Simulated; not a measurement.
# C₆H₆: single points with varied inputs

How do the results and run time of C₆H₆ respond when the settings are drawn wide?

Computed with an electronic-structure code, Gaussian basis. Level: the settings change from run to run.

**1. The relaxed structure**

The structure was relaxed beforehand with PBE0-D4 in a triple-zeta def2 set.

12 atoms, charge 0, spin multiplicity 1.

Atoms are counted from 1 here; the program's logs count them from 0.

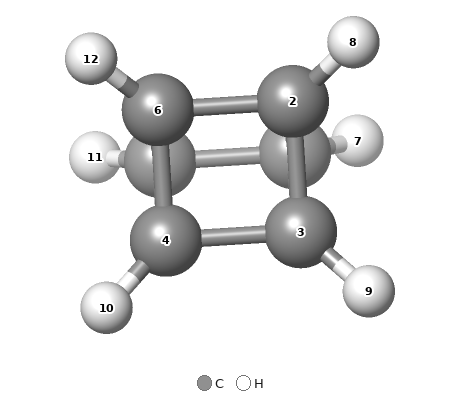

The structure; carbon grey, hydrogen white; atoms are numbered from 1 in the order of the file.

Geometry (Å):

```tsv
atom	x (Å)	y (Å)	z (Å)
C1	-0.8342	-0.7793	-0.2286
C2	0.5695	-0.6635	-0.7777
C3	0.3521	-0.8702	0.7039
C4	0.3066	0.6626	0.9112
C5	-0.8796	0.7535	-0.0214
C6	0.5240	0.8694	-0.5704
H7	-1.5972	-1.5145	-0.4432
H8	1.0821	-1.2934	-1.4912
H9	0.6672	-1.6881	1.3368
H10	0.5785	1.3001	1.7409
H11	-1.6858	1.4736	-0.0391
H12	0.9936	1.6947	-1.0872
```

**2. B2GP-PLYP/def2-TZVP**

Options: charge -1, multiplicity 2, atoms shaken by 0.08 Å.

Contents of in.yaml:

```yaml
crystal:
  periodic: [false, false, false]
  atoms:
    - {symbol: C, position_ang: [-0.838714, -0.678318, -0.135042]}
    - {symbol: C, position_ang: [0.567600, -0.735239, -0.791573]}
    - {symbol: C, position_ang: [0.341879, -0.850869, 0.717607]}
    - {symbol: C, position_ang: [0.365814, 0.566150, 0.817343]}
    - {symbol: C, position_ang: [-0.905930, 0.708950, -0.016907]}
    - {symbol: C, position_ang: [0.543985, 0.799582, -0.681511]}
    - {symbol: H, position_ang: [-1.438932, -1.604046, -0.599657]}
    - {symbol: H, position_ang: [1.209589, -1.330997, -1.551014]}
    - {symbol: H, position_ang: [0.715718, -1.771600, 1.368583]}
    - {symbol: H, position_ang: [0.551592, 1.243263, 1.748817]}
    - {symbol: H, position_ang: [-1.636214, 1.420955, -0.081548]}
    - {symbol: H, position_ang: [0.961747, 1.668044, -1.107856]}
basis:
  gaussian: {orbitals: def2-TZVP}
total_charge: -1
magnetization: {spin_polarized: true, initial_magnetization: 1}
hamiltonian: {xc: {name: B2GP-PLYP}}
```

Command:

```
$ dft run in.yaml --threads 4 --pin off --events-out ev --progress --plain --max-ram 10444MiB
```

What it wrote:

```text
Functional definition: B2GP-PLYP
  name "B2GP-PLYP"
  cite "Karton, Tarnopolsky, Lamère, Schatz & Martin, J. Phys. Chem. A 112, 12868 (2008) doi:10.1021/jp801805p"
  cite "Becke, Phys. Rev. A 38, 3098 (1988) doi:10.1103/PhysRevA.38.3098"
  cite "Lee, Yang & Parr, Phys. Rev. B 37, 785 (1988) doi:10.1103/PhysRevB.37.785"
  parameter a = 0.65
  parameter c = 0.36
  exchange = (1 - a)*b88_x + a*exact_x
  correlation = (1 - c)*lyp_c + c*(mp2_os + mp2_ss)
1497 factors; integrals over basis functions are off by at most 9.8e-4 eV
mean field evaluation 1: about -6289.5043 eV, gradient 2.5e1 eV
mean field evaluation 2: about -6289.7477 eV, gradient 2.5e1 eV
mean field evaluation 4: about -6293.1764 eV, gradient 3.0e0 eV
mean field evaluation 8: about -6293.2866 eV, gradient 6.7e-1 eV
mean field evaluation 16: about -6293.3659 eV, gradient 1.1e-1 eV
mean field evaluation 32: about -6293.3684 eV, gradient 1.1e-3 eV
mean field evaluation 64: about -6293.3633 eV, gradient 3.6e-1 eV
a density is far from that of the atoms, so the factors are made again for it
1525 factors; integrals over basis functions are off by at most 9.8e-4 eV
mean field evaluation 96: about -6293.3678 eV, gradient 7.3e-2 eV
mean field evaluation 128: about -6293.3684 eV, gradient 1.0e-5 eV
mean field -6293.36843329 eV, -231.2770241251 hartree, gradient 6.9e-6 eV, S^2 0.754183; 7 other end points of the search recorded, 0 dependent functions left out
6 core orbitals not correlated: weight in the atoms' cores, before any rotation towards them, 1.000 or more for the frozen orbitals, at most 0.000 for the correlated occupied ones
reference -6293.36857667 eV, -231.2770293940 hartree; 16, 15 occupied and 200, 201 virtual orbitals, 1525 factors
second order -31.63382508 eV of doubles, -0.00000000 eV of singles
Total energy: -6304.75675369 eV, -231.6955371806 hartree
```

It took 14 s on 4 threads of AMD EPYC 9R45, shared host; peak memory 0.82 GiB.

⟨S²⟩ 0.754.

**3. wPBEh/STO-3G**

This run has density fitting with cc-pVTZ-jkfit.

Contents of in.yaml:

```yaml
crystal:
  periodic: [false, false, false]
  atoms:
    - {symbol: C, position_ang: [-0.834175, -0.779334, -0.228605]}
    - {symbol: C, position_ang: [0.569451, -0.663472, -0.777682]}
    - {symbol: C, position_ang: [0.352103, -0.870247, 0.703897]}
    - {symbol: C, position_ang: [0.306636, 0.662584, 0.911165]}
    - {symbol: C, position_ang: [-0.879613, 0.753510, -0.021375]}
    - {symbol: C, position_ang: [0.524030, 0.869359, -0.570406]}
    - {symbol: H, position_ang: [-1.597188, -1.514530, -0.443157]}
    - {symbol: H, position_ang: [1.082095, -1.293386, -1.491221]}
    - {symbol: H, position_ang: [0.667226, -1.688075, 1.336816]}
    - {symbol: H, position_ang: [0.578547, 1.300057, 1.740878]}
    - {symbol: H, position_ang: [-1.685764, 1.473607, -0.039136]}
    - {symbol: H, position_ang: [0.993551, 1.694727, -1.087175]}
basis:
  gaussian: {orbitals: STO-3G, fitting: {mean_field: cc-pVTZ-jkfit}}
hamiltonian: {xc: {name: wPBEh}}
```

The command is unchanged.

What it wrote:

```text
Functional definition: wPBEh
  name "wPBEh"
  cite "Heyd, Scuseria & Ernzerhof, J. Chem. Phys. 118, 8207 (2003) doi:10.1063/1.1564060"
  cite "Krukau, Vydrov, Izmaylov & Scuseria, J. Chem. Phys. 125, 224106 (2006) doi:10.1063/1.2404663"
  cite "Heyd & Scuseria, J. Chem. Phys. 120, 7274 (2004) doi:10.1063/1.1668634"
  cite "Ernzerhof & Perdew, J. Chem. Phys. 109, 3313 (1998) doi:10.1063/1.476928"
  cite "Perdew, Burke & Ernzerhof, Phys. Rev. Lett. 77, 3865 (1996) doi:10.1103/PhysRevLett.77.3865"
  parent pbe
  parameter a = 0.25
  parameter omega = 0.11/bohr
  exchange = wpbe_x - a*pbe_x_sr(omega) + a*exact_x_sr(omega)
  correlation = pbe_c
654 factors; integrals over basis functions are off by at most 7.9e-4 eV
654 factors; integrals over basis functions are off by at most 1.8e-7 eV
mean field evaluation 1: about -6232.1566 eV, gradient 6.2e0 eV
mean field evaluation 2: about -6232.3147 eV, gradient 1.4e0 eV
mean field evaluation 4: about -6232.3210 eV, gradient 5.8e-2 eV
mean field evaluation 8: about -6232.3245 eV, gradient 1.5e-4 eV
mean field -6232.32453984 eV, -229.0337024178 hartree, gradient 1.1e-5 eV, S^2 0.000000; 0 other end points of the search recorded, 0 dependent functions left out
reference -6232.32456605 eV, -229.0337033809 hartree; 21, 21 occupied and 15, 15 virtual orbitals, 654 factors
Total energy: -6232.32456605 eV, -229.0337033809 hartree
```

Run time: 0.25 s. Hardware: 4 threads of AMD EPYC 9R45, shared host.

**4. MP2/def2-TZVPP**

Changes to in.yaml since step 3:

```diff
@@ -16,3 +16,5 @@
 basis:
-  gaussian: {orbitals: STO-3G, fitting: {mean_field: cc-pVTZ-jkfit}}
-hamiltonian: {xc: {name: wPBEh}}
+  gaussian: {orbitals: def2-TZVPP}
+hamiltonian: {xc: {name: HF}}
+correlation: {method: mp2}
+output: {forces: true}
```

Same command.

What it wrote:

```text
Functional definition: HF
  name "HF"
  cite "Fock, Z. Phys. 61, 126 (1930) doi:10.1007/BF01340294"
  parent pbe
  exchange = exact_x
  correlation = 0
1620 factors; integrals over basis functions are off by at most 8.4e-4 eV
mean field evaluation 1: about -6269.5547 eV, gradient 4.2e1 eV
mean field evaluation 2: about -6269.9302 eV, gradient 4.2e1 eV
mean field evaluation 4: about -6274.4098 eV, gradient 5.1e0 eV
mean field evaluation 8: about -6274.4881 eV, gradient 7.0e-2 eV
mean field -6274.48813968 eV, -230.5831861323 hartree, gradient 8.5e-7 eV, S^2 0.000000; 0 other end points of the search recorded, 0 dependent functions left out
6 core orbitals not correlated: weight in the atoms' cores, before any rotation towards them, 1.000 or more for the frozen orbitals, at most 0.000 for the correlated occupied ones
reference -6274.48813968 eV, -230.5831861323 hartree; 15, 15 occupied and 249, 249 virtual orbitals, 1620 factors
second order -26.29563312 eV of doubles, -0.00000000 eV of singles
the calculation of the forces begins
mean field evaluation 16: about -6274.4881 eV, gradient 8.5e-7 eV
Total energy: -6300.78377280 eV, -231.5495328256 hartree
Atom 0 at    -0.834175    -0.779334    -0.228605 Å, force    -0.501635    -0.179619    -0.098921 eV/Å
Atom 1 at     0.569451    -0.663472    -0.777682 Å, force     0.322649    -0.111800    -0.420909 eV/Å
Atom 2 at     0.352103    -0.870247     0.703897 Å, force     0.194568    -0.233182     0.448899 eV/Å
Atom 3 at     0.306636     0.662584     0.911165 Å, force     0.184573     0.116679     0.495996 eV/Å
Atom 4 at    -0.879613     0.753510    -0.021375 Å, force    -0.512065     0.169876    -0.051074 eV/Å
Atom 5 at     0.524030     0.869359    -0.570406 Å, force     0.311945     0.238037    -0.374026 eV/Å
Atom 6 at    -1.597188    -1.514530    -0.443157 Å, force     0.085321     0.055417     0.020234 eV/Å
Atom 7 at     1.082095    -1.293386    -1.491221 Å, force    -0.056017     0.043772     0.075509 eV/Å
Atom 8 at     0.667226    -1.688075     1.336816 Å, force    -0.034206     0.064547    -0.073568 eV/Å
Atom 9 at     0.578547     1.300057     1.740878 Å, force    -0.030815    -0.044608    -0.088355 eV/Å
Atom 10 at    -1.685764     1.473607    -0.039136 Å, force     0.088531    -0.053775     0.005463 eV/Å
Atom 11 at     0.993551     1.694727    -1.087175 Å, force    -0.052849    -0.065344     0.060753 eV/Å
Dipole moment:     0.000006     0.000000     0.000002 e Å
```

Run time: 3.5 s. Hardware: 4 threads of AMD EPYC 9R45, shared host; peak memory 0.86 GiB.

Largest force 0.542 eV/Å, dipole 0.00 D.

**5. wPBEh/6-31G**

Set apart from the defaults: finite nuclei, a point charge of 1.00 e beside it, the search for lower states set to light.

Changes to in.yaml since step 4:

```diff
@@ -16,5 +16,4 @@
 basis:
-  gaussian: {orbitals: def2-TZVPP}
-hamiltonian: {xc: {name: HF}}
-correlation: {method: mp2}
-output: {forces: true}
+  gaussian: {orbitals: 6-31G, nuclear_model: gaussian, point_charges: [{charge: 1.00, position_ang: [5.892, -0.761, 0.579]}]}
+hamiltonian: {xc: {name: wPBEh}}
+scf: {lower_state_search: light}
```

Same command.

What it wrote:

```text
Functional definition: wPBEh
  name "wPBEh"
  cite "Heyd, Scuseria & Ernzerhof, J. Chem. Phys. 118, 8207 (2003) doi:10.1063/1.1564060"
  cite "Krukau, Vydrov, Izmaylov & Scuseria, J. Chem. Phys. 125, 224106 (2006) doi:10.1063/1.2404663"
  cite "Heyd & Scuseria, J. Chem. Phys. 120, 7274 (2004) doi:10.1063/1.1668634"
  cite "Ernzerhof & Perdew, J. Chem. Phys. 109, 3313 (1998) doi:10.1063/1.476928"
  cite "Perdew, Burke & Ernzerhof, Phys. Rev. Lett. 77, 3865 (1996) doi:10.1103/PhysRevLett.77.3865"
  parent pbe
  parameter a = 0.25
  parameter omega = 0.11/bohr
  exchange = wpbe_x - a*pbe_x_sr(omega) + a*exact_x_sr(omega)
  correlation = pbe_c
954 factors; integrals over basis functions are off by at most 1.7e-4 eV
120 factors; integrals over basis functions are off by at most 2.0e-7 eV
mean field evaluation 1: about -6300.5823 eV, gradient 4.2e1 eV
mean field evaluation 2: about -6298.6920 eV, gradient 5.1e1 eV
mean field evaluation 4: about -6305.4039 eV, gradient 4.4e-1 eV
mean field evaluation 8: about -6305.7006 eV, gradient 6.2e-3 eV
mean field -6305.70063853 eV, -231.7302243085 hartree, gradient 1.6e-5 eV, S^2 0.000000; 0 other end points of the search recorded, 0 dependent functions left out
reference -6305.70066015 eV, -231.7302251032 hartree; 21, 21 occupied and 45, 45 virtual orbitals, 954 factors
Total energy: -6305.70066015 eV, -231.7302251032 hartree
```

Run time: 0.4 s. Hardware: 4 threads of AMD EPYC 9R45, shared host.

**6. HSE06/6-31G**

Options: atoms shaken by 0.15 Å.

Contents of in.yaml:

```yaml
crystal:
  periodic: [false, false, false]
  atoms:
    - {symbol: C, position_ang: [-0.680394, -0.589374, -0.453031]}
    - {symbol: C, position_ang: [0.674189, -0.574558, -0.766597]}
    - {symbol: C, position_ang: [0.314495, -0.949664, 0.505962]}
    - {symbol: C, position_ang: [0.162584, 0.995327, 0.919864]}
    - {symbol: C, position_ang: [-0.923048, 0.869822, 0.175152]}
    - {symbol: C, position_ang: [0.627653, 0.854264, -0.469195]}
    - {symbol: H, position_ang: [-1.523307, -1.508925, -0.195892]}
    - {symbol: H, position_ang: [1.253720, -1.137941, -1.410110]}
    - {symbol: H, position_ang: [0.735201, -1.677106, 1.163900]}
    - {symbol: H, position_ang: [0.653196, 1.126740, 1.702868]}
    - {symbol: H, position_ang: [-1.598830, 1.481074, 0.015368]}
    - {symbol: H, position_ang: [1.074558, 1.749514, -1.263962]}
basis:
  gaussian: {orbitals: 6-31G}
hamiltonian: {xc: {name: HSE06}}
```

Launched as before.

What it wrote:

```text
Functional definition: HSE06
  name "HSE06"
  cite "Heyd, Scuseria & Ernzerhof, J. Chem. Phys. 118, 8207 (2003) doi:10.1063/1.1564060"
  cite "Krukau, Vydrov, Izmaylov & Scuseria, J. Chem. Phys. 125, 224106 (2006) doi:10.1063/1.2404663"
  cite "Heyd & Scuseria, J. Chem. Phys. 120, 7274 (2004) doi:10.1063/1.1668634"
  cite "Ernzerhof & Perdew, J. Chem. Phys. 109, 3313 (1998) doi:10.1063/1.476928"
  cite "Perdew, Burke & Ernzerhof, Phys. Rev. Lett. 77, 3865 (1996) doi:10.1103/PhysRevLett.77.3865"
  parent pbe
  parameter a = 0.25
  parameter omega = 0.11/bohr
  # The whole range is PBE's own exchange, as in plane waves. The composition of these papers is wPBEh.
  exchange = pbe_x - a*pbe_x_sr(omega) + a*exact_x_sr(omega)
  correlation = pbe_c
954 factors; integrals over basis functions are off by at most 1.8e-4 eV
120 factors; integrals over basis functions are off by at most 2.3e-7 eV
mean field evaluation 1: about -6291.3566 eV, gradient 4.5e1 eV
mean field evaluation 2: about -6288.6652 eV, gradient 5.5e1 eV
mean field evaluation 4: about -6296.8605 eV, gradient 7.2e0 eV
mean field evaluation 8: about -6297.3213 eV, gradient 3.3e-1 eV
mean field evaluation 16: about -6297.3216 eV, gradient 2.2e-4 eV
mean field -6297.32161816 eV, -231.4223009893 hartree, gradient 3.9e-5 eV, S^2 0.000000; 0 other end points of the search recorded, 0 dependent functions left out
reference -6297.32164016 eV, -231.4223017981 hartree; 21, 21 occupied and 45, 45 virtual orbitals, 954 factors
Total energy: -6297.32164016 eV, -231.4223017981 hartree
```

Run time: 0.4 s. Hardware: 4 threads of AMD EPYC 9R45, shared host.

**7. r2SCANh/pcseg-2**

This run has density fitting with def2-universal-jkfit, D3(BJ) dispersion.

Contents of in.yaml:

```yaml
crystal:
  periodic: [false, false, false]
  atoms:
    - {symbol: C, position_ang: [-0.834175, -0.779334, -0.228605]}
    - {symbol: C, position_ang: [0.569451, -0.663472, -0.777682]}
    - {symbol: C, position_ang: [0.352103, -0.870247, 0.703897]}
    - {symbol: C, position_ang: [0.306636, 0.662584, 0.911165]}
    - {symbol: C, position_ang: [-0.879613, 0.753510, -0.021375]}
    - {symbol: C, position_ang: [0.524030, 0.869359, -0.570406]}
    - {symbol: H, position_ang: [-1.597188, -1.514530, -0.443157]}
    - {symbol: H, position_ang: [1.082095, -1.293386, -1.491221]}
    - {symbol: H, position_ang: [0.667226, -1.688075, 1.336816]}
    - {symbol: H, position_ang: [0.578547, 1.300057, 1.740878]}
    - {symbol: H, position_ang: [-1.685764, 1.473607, -0.039136]}
    - {symbol: H, position_ang: [0.993551, 1.694727, -1.087175]}
basis:
  gaussian: {orbitals: pcseg-2, fitting: {mean_field: def2-universal-jkfit}}
hamiltonian: {xc: {name: r2SCANh}, dispersion: d3bj}
output: {forces: true}
```

Same command.

What it wrote:

```text
Warning: the engine holds no damping parameters fitted to this dispersion correction and functional, so the run takes those fitted to r2scanh beside the three-body term, which d3bj leaves out (hamiltonian.dispersion, under Limitations)
Functional definition: r2SCANh
  name "r2SCANh"
  cite "Bursch, Neugebauer, Ehlert & Grimme, J. Chem. Phys. 156, 134105 (2022) doi:10.1063/5.0086040"
  cite "Furness, Kaplan, Ning, Perdew & Sun, J. Phys. Chem. Lett. 11, 8208 (2020) doi:10.1021/acs.jpclett.0c02405"
  cite "Furness, Kaplan, Ning, Perdew & Sun, J. Phys. Chem. Lett. 11, 9248 (2020) doi:10.1021/acs.jpclett.0c03077"
  parent r2scan
  parameter a = 0.1
  parameter k0 = 0.174
  parameter k1 = 0.065
  parameter a1 = 4.9479
  exchange = (1 - a)*r2scan_x(k0 = k0, k1 = k1, a1 = a1) + a*exact_x
  correlation = r2scan_c
558 factors; integrals over basis functions are off by at most 9.7e-1 eV
mean field evaluation 1: about -6299.6799 eV, gradient 7.4e1 eV
mean field evaluation 2: about -6279.1382 eV, gradient 1.2e2 eV
mean field evaluation 4: about -6312.7231 eV, gradient 1.2e0 eV
mean field evaluation 8: about -6312.7286 eV, gradient 1.4e-2 eV
mean field -6312.72863620 eV, -231.9884984593 hartree, gradient 1.8e-5 eV, S^2 0.000000; 0 other end points of the search recorded, 0 dependent functions left out
the calculation of the forces begins
reference -6312.72865125 eV, -231.9884990124 hartree; 21, 21 occupied and 243, 243 virtual orbitals, 558 factors
Total energy: -6312.80019459 eV, -231.9911281815 hartree
Atom 0 at    -0.834175    -0.779334    -0.228605 Å, force    -0.153193    -0.165540    -0.045858 eV/Å
Atom 1 at     0.569451    -0.663472    -0.777682 Å, force     0.104020    -0.144641    -0.145732 eV/Å
Atom 2 at     0.352103    -0.870247     0.703897 Å, force     0.063804    -0.182406     0.124982 eV/Å
Atom 3 at     0.306636     0.662584     0.911165 Å, force     0.054468     0.146161     0.169188 eV/Å
Atom 4 at    -0.879613     0.753510    -0.021375 Å, force    -0.162994     0.162520    -0.000859 eV/Å
Atom 5 at     0.524030     0.869359    -0.570406 Å, force     0.093916     0.183897    -0.101756 eV/Å
Atom 6 at    -1.597188    -1.514530    -0.443157 Å, force     0.069147     0.053159     0.017547 eV/Å
Atom 7 at     1.082095    -1.293386    -1.491221 Å, force    -0.045793     0.043722     0.062517 eV/Å
Atom 8 at     0.667226    -1.688075     1.336816 Å, force    -0.028065     0.060613    -0.058732 eV/Å
Atom 9 at     0.578547     1.300057     1.740878 Å, force    -0.024796    -0.044403    -0.072959 eV/Å
Atom 10 at    -1.685764     1.473607    -0.039136 Å, force     0.072232    -0.051831     0.003342 eV/Å
Atom 11 at     0.993551     1.694727    -1.087175 Å, force    -0.042747    -0.061252     0.048322 eV/Å
Dipole moment:     0.000005     0.000000     0.000002 e Å
```

It took 1.4 s on 4 threads of AMD EPYC 9R45, shared host; peak memory 0.45 GiB.

Largest force 0.230 eV/Å, dipole 0.00 D.

**8. wB97M-V/pcseg-2**

This run has coordinates scaled by 1.25.

Contents of in.yaml:

```yaml
crystal:
  periodic: [false, false, false]
  atoms:
    - {symbol: C, position_ang: [-1.042718, -0.974168, -0.285756]}
    - {symbol: C, position_ang: [0.711814, -0.829341, -0.972102]}
    - {symbol: C, position_ang: [0.440129, -1.087808, 0.879871]}
    - {symbol: C, position_ang: [0.383295, 0.828230, 1.138956]}
    - {symbol: C, position_ang: [-1.099517, 0.941887, -0.026719]}
    - {symbol: C, position_ang: [0.655038, 1.086699, -0.713007]}
    - {symbol: H, position_ang: [-1.996484, -1.893162, -0.553946]}
    - {symbol: H, position_ang: [1.352618, -1.616733, -1.864026]}
    - {symbol: H, position_ang: [0.834032, -2.110093, 1.671020]}
    - {symbol: H, position_ang: [0.723184, 1.625071, 2.176098]}
    - {symbol: H, position_ang: [-2.107205, 1.842009, -0.048920]}
    - {symbol: H, position_ang: [1.241938, 2.118409, -1.358969]}
basis:
  gaussian: {orbitals: pcseg-2}
hamiltonian: {xc: {name: wB97M-V}}
output: {forces: true}
```

The command is unchanged.

What it wrote:

```text
Functional definition: wB97M-V
  name "wB97M-V"
  cite "Mardirossian & Head-Gordon, J. Chem. Phys. 144, 214110 (2016) doi:10.1063/1.4952647"
  cite "Becke, J. Chem. Phys. 107, 8554 (1997) doi:10.1063/1.475007"
  cite "Vydrov & Van Voorhis, J. Chem. Phys. 133, 244103 (2010) doi:10.1063/1.3521275"
  # Of w^i u^j: cxij and so on, Table III.
  parameter omega = 0.3/bohr
  parameter cx = 0.15
  parameter cx01 = 1.007
  parameter cx10 = 0.259
  parameter css00 = 0.443
  parameter css04 = -1.437
  parameter css10 = -4.535
  parameter css20 = -3.390
  parameter css43 = 4.278
  parameter cos00 = 1.000
  parameter cos10 = 1.358
  parameter cos20 = 2.924
  parameter cos21 = -8.812
  parameter cos60 = -1.390
  parameter cos61 = 9.142
  parameter b = 6.0
  parameter c = 0.01
  gx(w, u) = 1 - cx + cx01*u + cx10*w
  gss(w, u) = css00 + css04*u^4 + css10*w + css20*w^2 + css43*w^4*u^3
  gos(w, u) = cos00 + cos10*w + (cos20 + cos21*u)*w^2 + (cos60 + cos61*u)*w^6
  exchange = spin_sum(e_x_unif_sr(omega)*gx(b97_w, b97_u_x)) + cx*exact_x_sr(omega) + exact_x_lr(omega)
  correlation = spin_sum(e_c_pw_mod_same_spin*gss(b97_w, b97_u_same))
      + integral(e_c_pw_mod_opposite_spin*gos(b97_w_opposite, b97_u_opposite)) + vv10(b, c)
1272 factors; their error is unknown
360 factors; integrals over basis functions are off by at most 7.8e-6 eV
mean field evaluation 1: about -6297.2372 eV, gradient 2.7e1 eV
mean field evaluation 2: about -6297.6667 eV, gradient 2.7e1 eV
mean field evaluation 4: about -6299.7066 eV, gradient 4.4e-1 eV
mean field evaluation 8: about -6299.6518 eV, gradient 5.5e-1 eV
mean field evaluation 16: about -6299.6523 eV, gradient 2.4e-4 eV
mean field -6299.65233242 eV, -231.5079531587 hartree, gradient 6.9e-5 eV, S^2 0.000000; 0 other end points of the search recorded, 0 dependent functions left out
the calculation of the forces begins
reference -6299.65240589 eV, -231.5079558587 hartree; 21, 21 occupied and 243, 243 virtual orbitals, 1272 factors
Total energy: -6299.65240589 eV, -231.5079558587 hartree
Atom 0 at    -1.042718    -0.974168    -0.285756 Å, force     3.523134     1.188138     0.682423 eV/Å
Atom 1 at     0.711814    -0.829341    -0.972102 Å, force    -2.260456     0.710559     2.945233 eV/Å
Atom 2 at     0.440129    -1.087808     0.879871 Å, force    -1.365070     1.562554    -3.159701 eV/Å
Atom 3 at     0.383295     0.828230     1.138956 Å, force    -1.296550    -0.744753    -3.471800 eV/Å
Atom 4 at    -1.099517     0.941887    -0.026719 Å, force     3.591534    -1.119566     0.371101 eV/Å
Atom 5 at     0.655038     1.086699    -0.713007 Å, force    -2.192350    -1.596918     2.632806 eV/Å
Atom 6 at    -1.996484    -1.893162    -0.553946 Å, force     3.234517     3.153369     0.914631 eV/Å
Atom 7 at     1.352618    -1.616733    -1.864026 Å, force    -2.174948     2.706922     3.030656 eV/Å
Atom 8 at     0.834032    -2.110093     1.671020 Å, force    -1.337405     3.503781    -2.679086 eV/Å
Atom 9 at     0.723184     1.625071     2.176098 Å, force    -1.151938    -2.738990    -3.523302 eV/Å
Atom 10 at    -2.107205     1.842009    -0.048920 Å, force     3.419547    -3.089370     0.070468 eV/Å
Atom 11 at     1.241938     2.118409    -1.358969 Å, force    -1.990016    -3.535725     2.186572 eV/Å
Dipole moment:     0.000016    -0.000000     0.000002 e Å
```

Wall time 3.2 s (4 threads of AMD EPYC 9R45, shared host); peak memory 0.91 GiB.

Largest force 4.609 eV/Å, dipole 0.00 D.

[end of part 1 of 2]
